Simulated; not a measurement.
# BeSe: crystal structure

BeSe (space group F4̄3m, No. 216), with a = 5.162 Å. Cell and atoms were relaxed with r²SCAN.

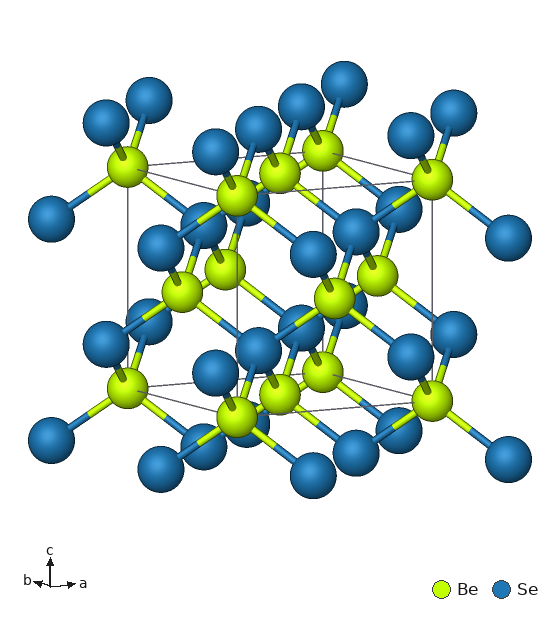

Thin lines mark the conventional cell. Atoms beyond the cell are drawn where they complete the neighbours of those inside.

**By how many Se atoms is Be surrounded, and in which shape?** Four Se, at the corners of a regular tetrahedron, 2.24 Å away.

**And seen from Se: to which atoms is it bound?** To four Be.

**Which formula do these two numbers give?** Each Be has 4 bonds to Se and each Se has 4 to Be, so there is 4/4 = 1 Se for each Be: BeSe.

Run time: 1.4 s on 4 threads of Arm Neoverse V2, shared host (cell relaxation, r2SCAN, BeSe, 2 atoms, k-mesh 6×6×6, cutoff 500 eV).
